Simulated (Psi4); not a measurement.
**wB97X/def2-SVP run of C3H8 (propane)**

What is the energy change on altering one bond length of C3H8 (propane) at wB97X/def2-SVP? 

The calculation is run with Psi4 1.11.

2 further runs of the same task are left out: 2 set aside as unsound or not needed.

**Experimental background.**

NIST CCCBDB quotes, for the gas: dipole moment 0.08 D.

How close the calculation comes is told below.

## Step 1: Starting point

C3H8: 11 atoms, total charge 0, spin state singlet. SMILES: `CCC`. Geometry: relaxed at PBE0-D4/def2-TZVP.

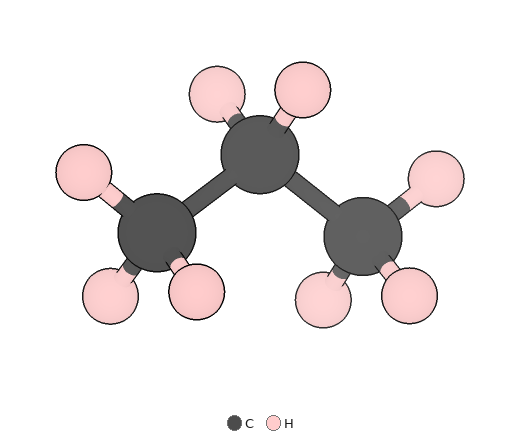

Viewed from a chosen angle; carbon dark grey, hydrogen pink.

## Step 2: Energy and gradient at wB97X/def2-SVP

job.inp reads:

```
memory 1600 mb

molecule {
  C
  C 1 1.519314
  C 2 1.519344 1 112.6986
  H 1 1.093802 2 111.05526 3 59.74967
  H 1 1.093878 4 107.40934 2 121.6069
  H 1 1.092538 4 107.72339 5 115.78992
  H 2 1.095282 1 109.48846 6 -57.86568
  H 2 1.095259 7 105.98003 3 117.98955
  H 3 1.092581 2 111.69513 8 -57.87864
  H 3 1.093865 9 107.72405 2 122.20698
  H 3 1.093899 9 107.7232 10 115.58275
  symmetry c1
}

set puream true
set e_convergence 1e-09
set d_convergence 1e-08
set scf_type pk
set dft_radial_points 99
set dft_spherical_points 590

e_tot, wfn = gradient('wb97x/def2-SVP', return_wfn=True)
```

Run with:

```sh
$ psi4 -i job.inp -o job.out -n 1
```

job.out:

```text
[...]
  Running in c1 symmetry.
[...]
  Nuclear repulsion =   82.789004575568384
[...]
  Multiplicity = 1
[...]
  Nalpha       = 13
  Nbeta        = 13
[...]
    Number of basis functions: 82
[...]
   @RKS iter   1:  -118.84882867231127   -3.90582e-01   6.68630e-03 DIIS/ADIIS
[...]
   @RKS iter  10:  -119.02066622096402   -6.25278e-12   3.45835e-09 DIIS
[...]
    Orbital Energies [Eh]
    ---------------------
    Doubly Occupied:
       1A    -10.261396     2A    -10.255653     3A    -10.255632
       4A     -0.906229     5A     -0.799415     6A     -0.698255
       7A     -0.569457     8A     -0.547730     9A     -0.505118
      10A     -0.484048    11A     -0.439721    12A     -0.437564
      13A     -0.425443
[...]
  @RKS Final Energy:  -119.02066622096402
   => Energetics <=
    Nuclear Repulsion Energy =             82.7890045755683843
    One-Electron Energy =                -321.9994847278632051
    Two-Electron Energy =                 133.1124113682745076
    DFT Exchange-Correlation Energy =     -12.9225974369437004
    Empirical Dispersion Energy =           0.0000000000000000
    VV10 Nonlocal Energy =                  0.0000000000000000
    Total Energy =                       -119.0206662209640172
[...]
 Multipole Moments:
 ------------------------------------------------------------------------------------
     Multipole            Electronic (a.u.)      Nuclear  (a.u.)        Total (a.u.)
 ------------------------------------------------------------------------------------
 L = 1.  Multiply by 2.5417464519 to convert [e a0] to [Debye]
 Dipole X            :         -0.0001340            0.0001276           -0.0000064
 Dipole Y            :          0.3908110           -0.3728726            0.0179385
 Dipole Z            :          0.2600444           -0.2481490            0.0118954
 Magnitude           :                                                    0.0215242
[...]
  -Total Gradient:
     Atom            X                  Y                   Z
    ------   -----------------  -----------------  -----------------
       1       -0.000049502994    -0.000568638281    -0.003190139206
       2       -0.000005897899     0.003222859177     0.002114703368
       3        0.000016972848    -0.003138391420     0.000716390382
       4        0.004620529340     0.002656745201     0.002255903639
       5       -0.004578136835     0.002636490049     0.002240717394
       6        0.000002023039    -0.005186784440     0.002375821807
       7       -0.004281674977    -0.002984019064    -0.001979733940
       8        0.004293271523    -0.002993124584    -0.001987117083
       9        0.000000244023     0.000189014471    -0.005670160538
      10       -0.004588617394     0.003087784407     0.001562233905
      11        0.004570840357     0.003073426041     0.001558326701
[...]
```

Wall time 58 s (1 thread of Intel Xeon at 2.70GHz, shared host); peak memory 1 GiB.

## Step 3: The distorted shape at the same level

input.inp reads:

```
memory 1600 MB

molecule {
  0 1
  C     -0.44052917     0.23349078    -1.64003283
  C      0.89834178    -0.78544955     0.68640900
  C      2.87934168    -2.76304794     0.04749260
  H     -1.40032107    -1.28150265    -2.66766590
  H      0.90155432     1.11164651    -2.94413283
  H     -2.98897981     2.78772398    -0.74984333
  H      1.78840279     0.77735396     1.71082953
  H     -0.49438637    -1.59765383     1.98427290
  H      3.82174810    -3.47434085     1.74125412
  H      4.33140724    -1.98334694    -1.20010459
  H      2.03028773    -4.37744096    -0.92514944
  units au
  symmetry c1
  no_reorient
  no_com
}

set {
  basis def2-SVP
  reference rks
  puream true
  e_convergence 1e-09
  d_convergence 1e-08
  scf_type pk
  dft_radial_points 99
  dft_spherical_points 590
}

energy_value, wavefunction = gradient('wb97x', return_wfn=True)
oeprop(wavefunction, 'DIPOLE', 'MAYER_INDICES', 'WIBERG_LOWDIN_INDICES')
```

Run with:

```sh
$ psi4 -i input.inp -o input.out -n 1
```

input.out, shortened:

```text
[...]
  Running in c1 symmetry.
[...]
  Nuclear repulsion =   80.637673638941578
[...]
  Multiplicity = 1
[...]
  Nalpha       = 13
  Nbeta        = 13
[...]
    Number of basis functions: 82
[...]
   @RKS iter   1:  -118.64854239346191   -4.94214e-01   7.30841e-03 DIIS/ADIIS
[...]
   @RKS iter  11:  -118.88996539492845   -1.52056e-11   7.42947e-09 DIIS
[...]
    Orbital Energies [Eh]
    ---------------------
    Doubly Occupied:
       1A    -10.319972     2A    -10.274454     3A    -10.269679
       4A     -0.916849     5A     -0.797804     6A     -0.704185
       7A     -0.582759     8A     -0.538429     9A     -0.502280
      10A     -0.499554    11A     -0.452885    12A     -0.437074
      13A     -0.363688
[...]
  @RKS Final Energy:  -118.88996539492845
   => Energetics <=
    Nuclear Repulsion Energy =             80.6376736389415782
    One-Electron Energy =                -317.3712375229755480
    Two-Electron Energy =                 130.6301244933232510
    DFT Exchange-Correlation Energy =     -12.7865260042177358
    Empirical Dispersion Energy =           0.0000000000000000
    VV10 Nonlocal Energy =                  0.0000000000000000
    Total Energy =                       -118.8899653949284527
[...]
  -Total Gradient:
     Atom            X                  Y                   Z
    ------   -----------------  -----------------  -----------------
       1        0.028497586183    -0.029770015481    -0.019783386515
       2        0.010869606506    -0.010813504089    -0.003068841656
       3        0.002299496020    -0.001536687389     0.005663422835
       4        0.013150429470    -0.003027254887     0.000211962234
       5        0.003661109601    -0.012907462917     0.001325689674
       6       -0.055183328831     0.055418077174     0.020199193664
       7       -0.002085249545    -0.003492278911    -0.002333800034
       8        0.003113265629     0.001910283697    -0.002967945929
       9       -0.001516451467     0.000889816207    -0.004936646602
      10       -0.004555837770    -0.001596304520     0.003227490901
      11        0.001736229415     0.004937472190     0.002463015219
[...]
```

It took 56 s on 1 thread of Intel Xeon at 2.70GHz, shared host; peak memory 1 GiB.

## Step 4: Results

Level: wB97X/def2-SVP.

```
                                                         quantity          value
                                        first shape: total energy  -119.02067 Eh
                                       first shape: dipole moment         0.05 D
                                         first shape: HOMO energy      -11.58 eV
                                         first shape: LUMO energy        4.05 eV
                                       first shape: HOMO–LUMO gap       15.63 eV
                            first shape: largest force on an atom     0.298 eV/Å
                                    distorted shape: total energy  -118.88997 Eh
                                   distorted shape: dipole moment         1.38 D
                                     distorted shape: HOMO energy       -9.90 eV
                                     distorted shape: LUMO energy        0.83 eV
                                   distorted shape: HOMO–LUMO gap       10.72 eV
                        distorted shape: largest force on an atom     4.154 eV/Å
energy change with the C1–H6 bond stretched from 1.093 to 1.967 Å       3.557 eV
```

What this shows: With the C1–H6 bond stretched from 1.093 to 1.967 Å the energy rises by 3.56 eV (82 kcal/mol). The first shape isn't relaxed at this level, so the change isn't measured from a minimum. A restricted reference can't describe the breaking bond well at this length. The largest force (first shape) is 0.30 eV/Å: the shape isn't a stationary point for this species at this level. Experiment gives 0.08 D for the dipole moment (NIST CCCBDB), so the computed value is 0.03 D (32 %) too low.
